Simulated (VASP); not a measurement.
# Structure of MgTe

MgTe in the cubic space group F4̄3m, with a = 6.460 Å. This is the relaxed structure, by r²SCAN in VASP.

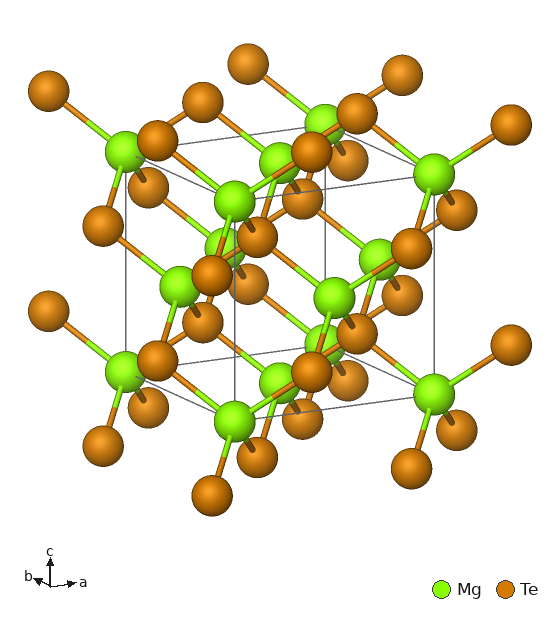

The frame is the conventional cell. Atoms beyond the cell are drawn where they complete the neighbours of those inside.

**How many Te atoms surround each Mg, and how are they arranged?** Four Te, at the corners of a regular tetrahedron, 2.80 Å away.

**And seen from Te: to which atoms is it bound?** To four Mg.

**Which formula do these two numbers give?** Each Mg has 4 bonds to Te and each Te has 4 to Mg, so there is 4/4 = 1 Te for each Mg: MgTe.

MgTe normally takes another structure (P6₃mc).

Measured cost: 31 s on 4 MPI ranks of Intel Xeon Platinum 8488C (Sapphire Rapids), shared host (VASP, cell relaxation, r2SCAN, MgTe, 2 atoms, k-mesh 6×6×6, cutoff 500 eV).
